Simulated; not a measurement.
# CuB4: from a guess to a relaxed structure, part 2 of 2

The task: take a trial cell of CuB4 to zero force and stress.

DFT PBE, scalar-relativistic, plane waves, PAW.

## (4) Relaxation on the finer mesh

The end of the coarse run is made exact in the group found at a tolerance of 0.06 Å and reduced to its primitive cell.

Contents of input.yaml:

```yaml
crystal:
  lattice:
    - [-2.2350217834, 2.2350217834, 2.2350217834]
    - [2.2350217834, -2.2350217834, 2.2350217834]
    - [2.2350217834, 2.2350217834, -2.2350217834]
  atoms:
    - { symbol: Cu, position: [0.0, 0.0, 0.0] }
    - { symbol: B, position: [0.0, 0.0, 0.5] }
    - { symbol: B, position: [0.5, 0.0, 0.0] }
    - { symbol: B, position: [0.5, 0.5, 0.5] }
    - { symbol: B, position: [0.0, 0.5, 0.0] }
basis:
  ecutwfc: 420
kpoints:
  mp_grid: { grid: [12, 12, 12] }
hamiltonian:
  xc: pbe
scf:
  occupations: { method: gaussian, width: 0.1 }
output:
  forces: true
  stress: true
  eigenvalues: true
  write_density: true
  write_potential: true
  elf: true
  volumetric_format: npy
relax:
  adjacent_minimum: "off"
  f_tol: 0.01
  max_steps: 80
  cell: { stress_tol: 0.05 }
```

Launch:

```sh
$ dft run input.yaml --threads 1 --pin off --max-ram 2048MiB --backend cpu --events-out ev --progress --plain --runs-dir out
```

Output (excerpt; [...] marks lines left out):

```text
Warning: RAYON_NUM_THREADS=1 ignored (pool sized by the plan → 1); use --threads N
[...]
Pseudopotentials: kind: paw
Pseudopotential: Cu, paw, valence charge 19, recommended cutoff 420 eV (normal), Cu.paw
Pseudopotential: B, paw, valence charge 3, recommended cutoff 420 eV (normal), B.paw
Functional definition: PBE
[...]
Crystal: 5 atoms, lattice volume = 44.659 Å³
Basis set: ecut = 420 eV, 887 PW (Γ), exchange–correlation on 54×54×54 points (8 copies of the dense FFT grid, shifted against one another)
Bands: 21, of which v1, the nominal top of the filled ones, is band 16 counted from 1 (15 counted from 0)
Symmetry: 48 space group operations
Space group: Im-3m (ITA 229), of the structure as read, at distance tolerance 3.5e-5 Å
k-points: 72 of 1728
[...]
SCF iter   1: F=—  HF=-7241.680438 eV  |F-HF|=—  |Δ(HF+E_count)|=         —  Δρ=6.27e-3  dr2=1.26e-2  ethr=1.77e-3  ⟨swp⟩=5.0  Hψ=6693  notcnv=0
[...]
  P = ⅓ Tr σ = -0.0020 GPa (-0.020 kbar)
--- Band table (eV; the first three rows and the last of 72) ---
  k-point 0: bands = ["-104.9086", "-62.2471", "-62.2471", "-62.2471", "-2.8719", "3.6549", "3.6549", "3.6549", "5.0349", "5.0349", "6.9950", "6.9950", "6.9950", "8.8382", "8.8382", "8.8382", "12.0515", "12.0515", "12.0515", "16.7548", "17.9513"]
[...]
--- Relaxed structure (3 steps of the walk, 3 accepted, 1 SCFs on fresh bases) ---
  F+E_penalty+E_count = -7241.68009323 eV   max|allowed force component| = 7.494e-31 eV/Å   (the final SCF, on the basis selected at the relaxed cell)
  cell:  # Å, volume = 44.5470 Å³
    - [-2.2331579021623984, 2.2331579021623984, 2.2331579021623984]
    - [2.2331579021623984, -2.2331579021623984, 2.2331579021623984]
    - [2.2331579021623984, 2.2331579021623984, -2.2331579021623984]
  atoms:
    - { symbol: Cu, position: [1.3464144110175252e-36, -9.918586161151188e-36, -8.931215593071372e-36] }
    - { symbol: B, position: [0.0, 0.0, 0.5] }
    - { symbol: B, position: [0.5, 0.0, 0.0] }
    - { symbol: B, position: [0.5, 0.5, 0.5] }
    - { symbol: B, position: [0.0, 0.5, 0.0] }
```

It took 17 s on 1 thread of Arm Neoverse V1, shared host; peak memory 0.34 GiB.

The steps of the relaxation:

```
step  E - E(step 1) (eV/cell)  largest force component (eV/Å)  pressure (GPa)  volume (Å³)
   1                   0.0000                          0.0000           -0.48        44.66
   2                  -0.0002                          0.0000           -0.25        44.61
   3                  -0.0003                          0.0000            0.00        44.55
   4                  -0.0002                          0.0000            0.00        44.55
```

Step 1 is the start. Step 4 repeats the geometry before it on a plane-wave basis chosen anew for that cell, so its energy need not be comparable with the rows above.

Lengths and angles in the start's conventional setting:

|  | before | after | change |
| --- | --- | --- | --- |
| a (Å) | 4.470 | 4.466 | -0.1 % |
| b (Å) | 4.470 | 4.466 | -0.1 % |
| c (Å) | 4.470 | 4.466 | -0.1 % |
| volume (Å³/atom) | 8.93 | 8.91 | -0.2 % |
| shortest distance (Å) | 1.936 | 1.934 | -0.1 % |
| space group (0.01 Å) | Im-3m | Im-3m | same |

The run keeps the 48 symmetry operations of the start, so it could not have lowered the symmetry.

Axes a, b and c in the maps are those of this run's conventional cell (a, b, c = 4.466, 4.466, 4.466 Å).

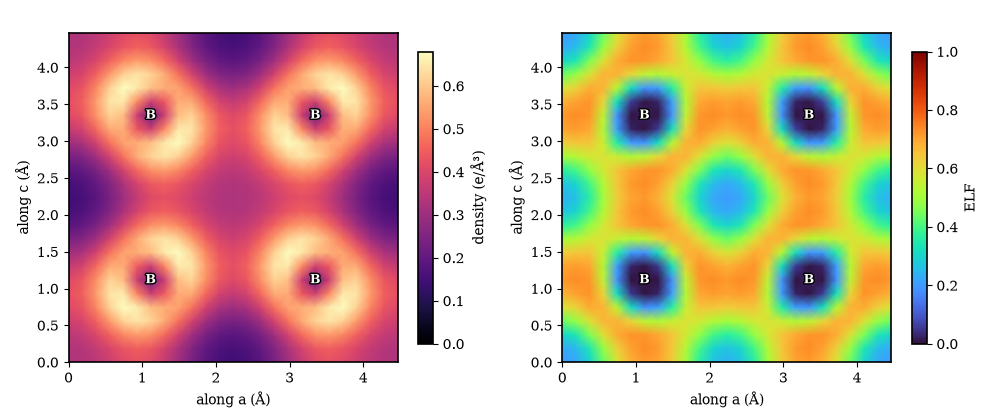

Density (left) and ELF (right) in a lattice plane of the grid's cell (edges 4.47 and 4.47 Å, at 0.250 of the third edge), which holds B. Only atoms in the plane are labelled. Both are smooth fields of the valence electrons: close to the nuclei they are not physical.

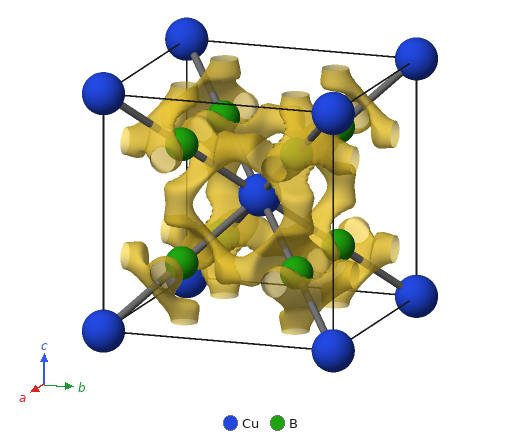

Surface of ELF = 0.67, drawn in one cell.

Maxima of ELF outside the ion cores: 0.73 on the B–Cu line, 0.6 Å from B; 0.73 on the B–B line, 0.9 Å from B.

## (5) Summary of results

What follows sums up all 2 parts. Changes of volume or cell count from the first structure of part 1.

| quantity | value |
| --- | --- |
| symmetry at the end (tolerance 0.05 Å) | space group Im-3m (No. 229) |
| conventional cell | a = 4.466 Å, b = 4.466 Å, c = 4.466 Å, α = 90.00°, β = 90.00°, γ = 90.00° |
| volume | 8.91 Å³/atom |
| energy over the elements | +1.43 eV/atom |
| gap on the mesh | none (metal) |

**Reading.** The space group Im-3m (No. 229) is kept, and the volume per atom grows by 6.6 % from the first guess. The formation energy is positive, so the separate elements lie lower. No finished test with a distortion of lower symmetry is shown, so the end may be a saddle point.
